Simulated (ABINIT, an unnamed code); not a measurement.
# Quasiparticle gap of Na3P (P6_3/mmc) in ABINIT, part 2 of 3

How does a plane-wave GW calculation on Na3P (P6_3/mmc) run from the first input to the gap?

ABINIT 10.8.3; LDA and many-body steps on it, plane waves. Known limits of the many-body steps: not at the basis limit; screening runs away on this mesh; coarse k mesh.

So far. Step 2 (Ground state): The gap is direct, at Γ.

**3. Bands along the symmetry lines**

Level of this step: DFT, LDA, plane waves, norm-conserving pseudopotentials (ABINIT).

The cheap functional maps the bands first; the places of the edges decide which points the dearer methods must see.

Contents of run.abi:

```
acell 3*1.0 Angstrom
rprim 
  4.979999999973 0.000000000006 0.000000000000
  -2.489999999992 4.312806510820 0.000000000000
  0.000000000000 0.000000000000 8.797000000000
ntypat 2
znucl 11 15
natom 8
typat 1 1 1 1 1 1 2 2
xred 
  0.000000000000 0.000000000000 0.250000000000
  0.000000000000 0.000000000000 0.750000000000
  0.333333333333 0.666666666667 0.583000000000
  0.666666666667 0.333333333333 0.083000000000
  0.333333333333 0.666666666667 0.917000000000
  0.666666666667 0.333333333333 0.417000000000
  0.333333333333 0.666666666667 0.250000000000
  0.666666666667 0.333333333333 0.750000000000
pp_dirpath "pseudos"
pseudos "Na.upf, P.upf"
ecut 38
iscf -2
irdden 1
kptopt 0
nkpt 39
kpt 
  0.00000000 0.00000000 0.00000000
  0.12500000 0.00000000 0.00000000
  0.25000000 0.00000000 0.00000000
  0.37500000 0.00000000 0.00000000
  0.50000000 0.00000000 0.00000000
  0.45833333 0.08333333 0.00000000
  0.41666666 0.16666666 0.00000000
  0.37500000 0.25000000 0.00000000
  0.33333333 0.33333333 0.00000000
  0.25000000 0.25000000 0.00000000
  0.16666666 0.16666666 0.00000000
  0.08333333 0.08333333 0.00000000
  0.00000000 0.00000000 0.00000000
  0.00000000 0.00000000 0.12500000
  0.00000000 0.00000000 0.25000000
  0.00000000 0.00000000 0.37500000
  0.00000000 0.00000000 0.50000000
  0.12500000 0.00000000 0.50000000
  0.25000000 0.00000000 0.50000000
  0.37500000 0.00000000 0.50000000
  0.50000000 0.00000000 0.50000000
  0.45833333 0.08333333 0.50000000
  0.41666666 0.16666666 0.50000000
  0.37500000 0.25000000 0.50000000
  0.33333333 0.33333333 0.50000000
  0.25000000 0.25000000 0.50000000
  0.16666666 0.16666666 0.50000000
  0.08333333 0.08333333 0.50000000
  0.00000000 0.00000000 0.50000000
  0.50000000 0.00000000 0.50000000
  0.50000000 0.00000000 0.37500000
  0.50000000 0.00000000 0.25000000
  0.50000000 0.00000000 0.12500000
  0.50000000 -0.00000000 0.00000000
  0.33333333 0.33333333 0.50000000
  0.33333333 0.33333333 0.37500000
  0.33333333 0.33333333 0.25000000
  0.33333333 0.33333333 0.12500000
  0.33333333 0.33333333 0.00000000
istwfk *1
nband 39
nbdbuf 2
tolwfr 1e-08
nstep 40
prtwf 0
prtvol 0
indata_prefix "in"
outdata_prefix "out"
tmpdata_prefix "tmp"
```

Launch:

```console
> OMP_NUM_THREADS=1 mpirun -n 4 abinit run.abi > log
```

Numbers of over 12 decimals in the logs are rounded to 6 here.

Log:

```text
.Version 10.8.3 of ABINIT. v10.8.2 released Aug 2026.

 Symmetries : space group P6_3/m m c (#194); Bravais hP (primitive hexag.)
[... echo of the input left out ...]
== DATASET  1 ==================================================================
-   mpi_nproc: 4, omp_nthreads: 1 (-1 if OMP is not activated)

--- !DatasetInfo
iteration_state: {dtset: 1, }
dimensions: {natom: 8, nkpt: 39, mband: 39, nsppol: 1, nspinor: 1, nspden: 1, mpw: 14340, }
cutoff_energies: {ecut:  38.0, pawecutdg:  -1.0, }
electrons: {nelect:   6.40000000E+01, charge:   0.00000000E+00, occopt:   1.00000000E+00, tsmear:   1.00000000E-02, }

 Real(R)+Recip(G) space primitive vectors, cartesian coordinates (Bohr,Bohr^-1):
 R(1)=  9.4108361  0.0000000  0.0000000  G(1)=  0.1062605  0.0613495  0.0000000
 R(2)= -4.7054181  8.1500231  0.0000000  G(2)=  0.0000000  0.1226990  0.0000000
 R(3)=  0.0000000  0.0000000 16.6239207  G(3)=  0.0000000  0.0000000  0.0601543
 Unit cell volume ucvol=  1.2750303E+03 bohr^3
 Angles (23,13,12)=  9.00000000E+01  9.00000000E+01  1.20000000E+02 degrees

 getcut: wavevector=  0.0000  0.0000  0.0000  ngfft=  54  54  96
         ecut(hartree)=     38.000   => boxcut(ratio)=   2.06827

--- Pseudopotential description ------------------------------------------------
- Na Generated using ONCVPSP code by D. R. Hamann
- 11.00000   9.00000  180309                  znucl, zion, pspdat
12 -1012 1 -1 1968                            pspcod,pspxc,lmax,lloc,mmax
     nproj     2     2     0
  pspatm : epsatm=    9.37365322
         --- l  ekb(1:nproj) -->
             0    2.664741   -0.674314
             1   -6.796556   -2.419774
 pspatm: atomic psp has been read  and splines computed

- P Generated using ONCVPSP code by D. R. Hamann
- 15.00000   5.00000  180309                  znucl, zion, pspdat
12 -1012 2 -1 1298                            pspcod,pspxc,lmax,lloc,mmax
     nproj     2     2     2
  pspatm : epsatm=    7.03163270
         --- l  ekb(1:nproj) -->
             0    6.795192    1.078292
[...]
pspatm: atomic psp has been read  and splines computed

--------------------------------------------------------------------------------

================================================================================
 prteigrs : about to open file out_EIG
 Non-SCF case, kpt    1 (  0.00000  0.00000  0.00000), residuals and eigenvalues=
  2.30E-09  5.15E-09  2.47E-09  7.46E-09  3.23E-09  4.58E-09  6.92E-09  3.28E-09
  6.51E-09  5.45E-09  1.97E-09  3.81E-09  2.37E-09  3.62E-09  3.27E-09  8.43E-09
  3.83E-09  5.45E-09  6.30E-09  3.53E-09  3.14E-09  5.39E-09  2.12E-09  3.25E-09
[...]
7.89E-09  8.80E-09  7.04E-09  4.17E-09  4.26E-09  1.45E-08  6.78E-09
 -1.8337E+00 -1.8335E+00 -1.8334E+00 -1.8332E+00 -1.8220E+00 -1.8220E+00
 -8.2490E-01 -8.2460E-01 -8.2460E-01 -8.2449E-01 -8.2411E-01 -8.2411E-01
[...]
--- !ResultsGS
iteration_state: {dtset: 1, }
comment   : Summary of ground state results
lattice_vectors:
- [  9.4108361,   0.0000000,   0.0000000, ]
- [ -4.7054181,   8.1500231,   0.0000000, ]
- [  0.0000000,   0.0000000,  16.6239207, ]
lattice_lengths: [   9.41084,    9.41084,   16.62392, ]
lattice_angles: [ 90.000,  90.000, 120.000, ] # degrees, (23, 13, 12)
lattice_volume:   1.2750303E+03
convergence: {deltae:  0.000E+00, res2:  0.000E+00, residm:  9.988E-09, diffor:  0.000E+00, }
etotal    :  -2.87700404E+02
entropy   :   0.00000000E+00
fermie    :   5.01679618E-02
cartesian_stress_tensor: null
pressure_GPa: null
xred      :
- [ -5.5511E-17,  -5.5511E-17,   2.5000E-01, Na]
- [ -5.5511E-17,  -5.5511E-17,   7.5000E-01, Na]
- [  3.3333E-01,   6.6667E-01,   5.8300E-01, Na]
- [  6.6667E-01,   3.3333E-01,   8.3000E-02, Na]
- [  3.3333E-01,   6.6667E-01,   9.1700E-01, Na]
- [  6.6667E-01,   3.3333E-01,   4.1700E-01, Na]
- [  3.3333E-01,   6.6667E-01,   2.5000E-01,  P]
- [  6.6667E-01,   3.3333E-01,   7.5000E-01,  P]
cartesian_forces: null
force_length_stats: {min: null, max: null, mean: null, }

 Integrated electronic density in atomic spheres:
 ------------------------------------------------
 Atom  Sphere_radius  Integrated_density
[...]
================================================================================

 ----iterations are completed or convergence reached----

 Mean square residual over all n,k,spin=   50.189E-10; max=  99.880E-10
 reduced coordinates (array xred) for    8 atoms
[...]
0.333333333333      0.666666666667      0.250000000000
       0.666666666667      0.333333333333      0.750000000000

 cartesian coordinates (angstrom) at end:
    1     -0.000000    -0.000000     2.199250
    2     -0.000000    -0.000000     6.597750
    3     -3.67e-12     2.875204     5.128651
[...]
7     -3.67e-12     2.875204     2.199250
    8      2.490000     1.437602     6.597750
 length scales=  1.889726125908  1.889726125908  1.889726125908 bohr
              =  1.000000000000  1.000000000000  1.000000000000 angstroms
 prteigrs : about to open file out_EIG
 Eigenvalues (hartree) for nkpt=  39  k points:
 kpt#   1, nband= 39, wtk=  1.00000, kpt=  0.0000  0.0000  0.0000 (reduced coord)
[...]
kpt#   2, nband= 39, wtk=  1.00000, kpt=  0.1250  0.0000  0.0000 (reduced coord)
[...]
kpt#   3, nband= 39, wtk=  1.00000, kpt=  0.2500  0.0000  0.0000 (reduced coord)
[...]
kpt#  38, nband= 39, wtk=  1.00000, kpt=  0.3333  0.3333  0.1250 (reduced coord)
[...]
0.11711    0.17758    0.18560    0.18560    0.21575    0.21575    0.25191
 kpt#  39, nband= 39, wtk=  1.00000, kpt=  0.3333  0.3333  0.0000 (reduced coord)
[...]
-0.82110   -0.82110   -0.81422   -0.81413   -0.81126   -0.81126   -0.81121   -0.81121
  -0.24045   -0.24045   -0.01292   -0.00401   -0.00401    0.01213    0.02138    0.02138
   0.11438    0.17978    0.20108    0.20108    0.20285    0.20285    0.24720

== END DATASET(S) ==============================================================
================================================================================

 -outvars: echo values of variables after computation  --------
            nband          39
             nkpt          39
          spgroup         194
 [... the other variables as echoed above ...]

 Calculation completed.
```

Hardware: 4 MPI ranks of Arm Neoverse V1, shared host.

This step gave:

```yaml
gap: 0.3293 eV
k_of_the_valence_top: 0, 0, 0
k_of_the_conduction_bottom: 0, 0, 0
least_direct_gap: 0.3293 eV
```

The gap is 0.329 eV, as in the run before at this level.

The electronic bands at the labelled points (eV, zero at the top of the highest filled band):

```tsv
point	band 29	band 30	band 31	band 32	band 33	band 34	band 35	band 36
Γ	-0.13	-0.13	0.00	0.00	0.33	2.28	4.11	4.51
M	-1.14	-0.61	-0.58	-0.24	2.06	2.29	2.61	4.31
K	-1.47	-1.04	-0.78	-0.78	1.75	3.53	4.11	4.11
Γ	-0.13	-0.13	0.00	0.00	0.33	2.28	4.11	4.51
A	-0.07	-0.07	-0.07	-0.07	1.80	1.80	4.01	4.01
L	-0.58	-0.58	-0.43	-0.43	1.75	1.75	3.62	3.62
H	-1.43	-1.43	-0.39	-0.39	2.67	2.67	2.90	2.90
A	-0.07	-0.07	-0.07	-0.07	1.80	1.80	4.01	4.01
jump to L	-0.58	-0.58	-0.43	-0.43	1.75	1.75	3.62	3.62
M	-1.14	-0.61	-0.58	-0.24	2.06	2.29	2.61	4.31
jump to H	-1.43	-1.43	-0.39	-0.39	2.67	2.67	2.90	2.90
K	-1.47	-1.04	-0.78	-0.78	1.75	3.53	4.11	4.11
```

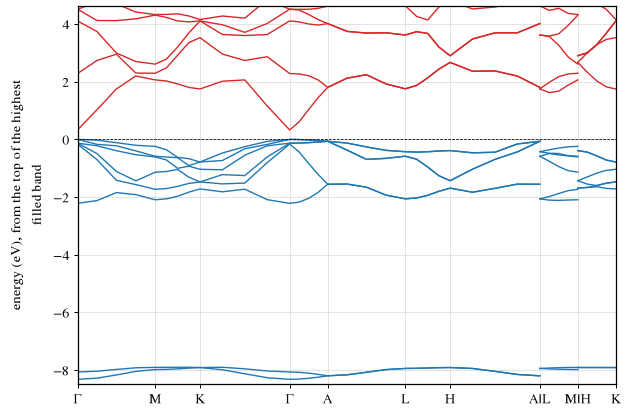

Electronic bands along the path; lines of filled and empty bands in two colours.

**4. Empty states on the mesh, 3×3×1 mesh, 136 bands**

The sums over transitions need many empty states on a uniform mesh; this step solves for them.

Contents of run.abi:

```
acell 3*1.0 Angstrom
rprim 
  4.979999999973 0.000000000006 0.000000000000
  -2.489999999992 4.312806510820 0.000000000000
  0.000000000000 0.000000000000 8.797000000000
ntypat 2
znucl 11 15
natom 8
typat 1 1 1 1 1 1 2 2
xred 
  0.000000000000 0.000000000000 0.250000000000
  0.000000000000 0.000000000000 0.750000000000
  0.333333333333 0.666666666667 0.583000000000
  0.666666666667 0.333333333333 0.083000000000
  0.333333333333 0.666666666667 0.917000000000
  0.666666666667 0.333333333333 0.417000000000
  0.333333333333 0.666666666667 0.250000000000
  0.666666666667 0.333333333333 0.750000000000
pp_dirpath "pseudos"
pseudos "Na.upf, P.upf"
ecut 38
ngkpt 3 3 1
nshiftk 1
shiftk 0 0 0
kptopt 1
chksymbreak 0
iscf -2
irdden 1
istwfk *1
nband 136
nbdbuf 12
tolwfr 1e-09
nstep 60
prtvol 0
indata_prefix "in"
outdata_prefix "out"
tmpdata_prefix "tmp"
```

Log:

```text
.Version 10.8.3 of ABINIT. v10.8.2 released Aug 2026.

 Symmetries : space group P6_3/m m c (#194); Bravais hP (primitive hexag.)
[... echo of the input left out ...]
== DATASET  1 ==================================================================
-   mpi_nproc: 4, omp_nthreads: 1 (-1 if OMP is not activated)
-    --> not optimal distribution: autoparal keyword recommended in input file <--

--- !DatasetInfo
iteration_state: {dtset: 1, }
dimensions: {natom: 8, nkpt: 3, mband: 136, nsppol: 1, nspinor: 1, nspden: 1, mpw: 14295, }
cutoff_energies: {ecut:  38.0, pawecutdg:  -1.0, }
electrons: {nelect:   6.40000000E+01, charge:   0.00000000E+00, occopt:   1.00000000E+00, tsmear:   1.00000000E-02, }

 Real(R)+Recip(G) space primitive vectors, cartesian coordinates (Bohr,Bohr^-1):
 R(1)=  9.4108361  0.0000000  0.0000000  G(1)=  0.1062605  0.0613495  0.0000000
 R(2)= -4.7054181  8.1500231  0.0000000  G(2)=  0.0000000  0.1226990  0.0000000
 R(3)=  0.0000000  0.0000000 16.6239207  G(3)=  0.0000000  0.0000000  0.0601543
 Unit cell volume ucvol=  1.2750303E+03 bohr^3
 Angles (23,13,12)=  9.00000000E+01  9.00000000E+01  1.20000000E+02 degrees

 getcut: wavevector=  0.0000  0.0000  0.0000  ngfft=  54  54  96
         ecut(hartree)=     38.000   => boxcut(ratio)=   2.06827

--- Pseudopotential description ------------------------------------------------
- Na Generated using ONCVPSP code by D. R. Hamann
- 11.00000   9.00000  180309                  znucl, zion, pspdat
12 -1012 1 -1 1968                            pspcod,pspxc,lmax,lloc,mmax
     nproj     2     2     0
  pspatm : epsatm=    9.37365322
         --- l  ekb(1:nproj) -->
             0    2.664741   -0.674314
             1   -6.796556   -2.419774
 pspatm: atomic psp has been read  and splines computed

- P Generated using ONCVPSP code by D. R. Hamann
- 15.00000   5.00000  180309                  znucl, zion, pspdat
12 -1012 2 -1 1298                            pspcod,pspxc,lmax,lloc,mmax
     nproj     2     2     2
  pspatm : epsatm=    7.03163270
         --- l  ekb(1:nproj) -->
             0    6.795192    1.078292
[...]
pspatm: atomic psp has been read  and splines computed

--------------------------------------------------------------------------------

================================================================================
 prteigrs : about to open file out_EIG
 Non-SCF case, kpt    1 (  0.00000  0.00000  0.00000), residuals and eigenvalues=
  3.88E-10  3.04E-10  3.29E-10  2.91E-10  3.13E-10  2.93E-10  3.93E-10  2.35E-10
  5.58E-10  2.68E-10  2.48E-10  4.12E-10  3.20E-10  2.90E-10  3.55E-10  4.06E-10
  3.20E-10  2.39E-10  2.88E-10  2.22E-10  1.77E-10  2.44E-10  2.50E-10  2.69E-10
[...]
-1.8337E+00 -1.8335E+00 -1.8334E+00 -1.8332E+00 -1.8220E+00 -1.8220E+00
 -8.2490E-01 -8.2460E-01 -8.2460E-01 -8.2449E-01 -8.2411E-01 -8.2411E-01
 -8.2317E-01 -8.2317E-01 -8.2266E-01 -8.2266E-01 -8.2159E-01 -8.2111E-01
[...]
1.1426E+00  1.1426E+00  1.1446E+00  1.1754E+00  1.2260E+00  1.2260E+00
  1.2324E+00  1.2324E+00  1.2335E+00  1.2335E+00  1.2437E+00  1.2449E+00
  1.2449E+00  1.2555E+00  1.2693E+00  1.2712E+00
 prteigrs : prtvol=0 or 1, do not print more k-points.

--- !ResultsGS
iteration_state: {dtset: 1, }
comment   : Summary of ground state results
lattice_vectors:
- [  9.4108361,   0.0000000,   0.0000000, ]
- [ -4.7054181,   8.1500231,   0.0000000, ]
- [  0.0000000,   0.0000000,  16.6239207, ]
lattice_lengths: [   9.41084,    9.41084,   16.62392, ]
lattice_angles: [ 90.000,  90.000, 120.000, ] # degrees, (23, 13, 12)
lattice_volume:   1.2750303E+03
convergence: {deltae:  0.000E+00, res2:  0.000E+00, residm:  9.914E-10, diffor:  0.000E+00, }
etotal    :  -2.87700404E+02
entropy   :   0.00000000E+00
fermie    :   5.01679618E-02
cartesian_stress_tensor: null
pressure_GPa: null
xred      :
- [ -5.5511E-17,  -5.5511E-17,   2.5000E-01, Na]
- [ -5.5511E-17,  -5.5511E-17,   7.5000E-01, Na]
- [  3.3333E-01,   6.6667E-01,   5.8300E-01, Na]
- [  6.6667E-01,   3.3333E-01,   8.3000E-02, Na]
- [  3.3333E-01,   6.6667E-01,   9.1700E-01, Na]
- [  6.6667E-01,   3.3333E-01,   4.1700E-01, Na]
- [  3.3333E-01,   6.6667E-01,   2.5000E-01,  P]
- [  6.6667E-01,   3.3333E-01,   7.5000E-01,  P]
cartesian_forces: null
force_length_stats: {min: null, max: null, mean: null, }

 Integrated electronic density in atomic spheres:
 ------------------------------------------------
 Atom  Sphere_radius  Integrated_density
[...]
================================================================================

 ----iterations are completed or convergence reached----

 Mean square residual over all n,k,spin=   40.340E-11; max=  99.136E-11
 reduced coordinates (array xred) for    8 atoms
[...]
0.333333333333      0.666666666667      0.250000000000
       0.666666666667      0.333333333333      0.750000000000

 cartesian coordinates (angstrom) at end:
    1     -0.000000    -0.000000     2.199250
    2     -0.000000    -0.000000     6.597750
[...]
7     -3.67e-12     2.875204     2.199250
    8      2.490000     1.437602     6.597750
 length scales=  1.889726125908  1.889726125908  1.889726125908 bohr
              =  1.000000000000  1.000000000000  1.000000000000 angstroms
 prteigrs : about to open file out_EIG
 Eigenvalues (hartree) for nkpt=   3  k points:
 kpt#   1, nband=136, wtk=  0.11111, kpt=  0.0000  0.0000  0.0000 (reduced coord)
[...]
1.14264    1.14264    1.14462    1.17538    1.22601    1.22601    1.23244    1.23245
   1.23351    1.23351    1.24367    1.24485    1.24489    1.25552    1.26928    1.27120
 prteigrs : prtvol=0 or 1, do not print more k-points.

== END DATASET(S) ==============================================================
================================================================================

 -outvars: echo values of variables after computation  --------
            nband         136
             nkpt           3
          spgroup         194
 [... the other variables as echoed above ...]

 Calculation completed.
```

This step gave:

* gap: 0.3293 eV
* k of the valence top: 0, 0, 0
* k of the conduction bottom: 0, 0, 0
* least direct gap: 0.3293 eV
* k points computed: 3
* lowest point of the top converged band, above the valence top: 30.62 eV

On this mesh the gap is 0.329 eV.

**5. Screening, 3×3×1 mesh, 124 bands, screening to 98 eV**

The RPA dielectric matrix is built and inverted for each q.

This step: RPA screening on LDA, plane waves, norm-conserving pseudopotentials.

run.abi, as its differences from that of step 4:

```diff
@@ -26,10 +26,11 @@
 chksymbreak 0
-iscf -2
-irdden 1
 istwfk *1
-nband 136
-nbdbuf 12
-tolwfr 1e-09
-nstep 60
-prtvol 0
+occopt 1
+irdwfk 1
+optdriver 3
+nband 124
+ecuteps 3.6
+inclvkb 2
+awtr 1
+symchi 1
 indata_prefix "in"
```

Log:

```text
.Version 10.8.3 of ABINIT. v10.8.2 released Aug 2026.

 Symmetries : space group P6_3/m m c (#194); Bravais hP (primitive hexag.)
[... echo of the input left out ...]
== DATASET  1 ==================================================================
-   mpi_nproc: 4, omp_nthreads: 1 (-1 if OMP is not activated)

--- !DatasetInfo
iteration_state: {dtset: 1, }
dimensions: {natom: 8, nkpt: 3, mband: 124, nsppol: 1, nspinor: 1, nspden: 1, mpw: 14295, }
cutoff_energies: {ecut:  38.0, pawecutdg:  -1.0, }
electrons: {nelect:   6.40000000E+01, charge:   0.00000000E+00, occopt:   1.00000000E+00, tsmear:   1.00000000E-02, }

 SCREENING: Calculation of the susceptibility and dielectric matrices

 Based on a program developped by R.W. Godby, V. Olevano, G. Onida, and L. Reining.
 Incorporated in ABINIT by V. Olevano, G.-M. Rignanese, and M. Torrent.
.Using double precision arithmetic ; gwpc =  8

[... cell and pseudopotentials left out ...]
--------------------------------------------------------------------------------

 ==== K-mesh for the wavefunctions ====
 Number of points in the irreducible wedge :     3
[... list of points left out ...]
 Together with 24 symmetry operations and time-reversal symmetry
 yields     9 points in the full Brillouin Zone.

 ==== Q-mesh for the screening function ====
 Number of points in the irreducible wedge :     3
[... list of points left out ...]
 Together with 24 symmetry operations and time-reversal symmetry
 yields     9 points in the full Brillouin Zone.

 setmesh: FFT mesh size selected  =    30x   30x   64
          total number of points  =        57600

 vcoul_init : cutoff-mode = AUXILIARY_FUNCTION
 q-points for optical limit:   1
     1)      0.000010    0.000020    0.000030

- screening: taking advantage of time-reversal symmetry
- Maximum band index for partially occupied states nbvw = 32
- Remaining bands to be divided among processors   nbcw = 92
- Number of bands treated by each node ~23

 Number of electrons calculated from density =   64.0000; Expected =   64.0000
 average of density, n =  0.050195
 r_s =    1.6817
 omega_plasma =   21.6115 [eV]

 calculating chi0 at frequencies [eV] :
  1    0.000000E+00    0.000000E+00
  2    0.000000E+00    2.161152E+01

--------------------------------------------------------------------------------
  q-point number  1        q = ( 0.000000, 0.000000, 0.000000) [r.l.u.]
--------------------------------------------------------------------------------
[... chi0 elements left out ...]
 For q-point:  0.000010 0.000020 0.000030
  dielectric constant = 212.2974
  dielectric constant without local fields = 241.8842

  Average fulfillment of the sum rule on Im[epsilon] for q-point    1 :     31.58  [%]
[... wings left out ...]
  q-point number  2        q = ( 0.333333, 0.000000, 0.000000) [r.l.u.]
--------------------------------------------------------------------------------
[... chi0 elements left out ...]
  Average fulfillment of the sum rule on Im[epsilon] for q-point    2 :     33.63  [%]

 [... 1 further q-points ...]
```

Hardware: 4 MPI ranks.

Numbers from this step:

* ε∞ with local fields, on this mesh, along the program's q direction: 212.3
* the same without local fields: 241.9
* plasma frequency: 21.61 eV
* plane waves in the screening matrix: 393

Local fields lower ε∞ by 12 %. The value itself is an artefact of the mesh, where one narrow direct gap carries too much weight.

(Part 2 of 3 ends here.)

[Paths, hosts, dates, memory and timing lines, banners, echoed tables and standing remarks are left out of the program output.]

[Logs are printed without paths, hosts, clocks, repeated set-up lines and the standing remarks that a program may print on its own settings, such as how far it seeks lower states.]

[Runs of the session that timed out or met a known fault of the program may be left out.]

[Hosts, paths, dates, database ids (printed as entryN), source tags and the programs' standing remarks are cut or masked in the printed files.]

[G0W0 gaps are taken among the corrected bands and points alone; a level outside them can change the order at an edge.]

[Where the unnamed code stands beside ABINIT at settings called matched, ABINIT's density can come from a denser mesh and the files from another edition; pairs whose starting gaps differed by over 0.03 eV were left out, so agreement reads better than it is.]
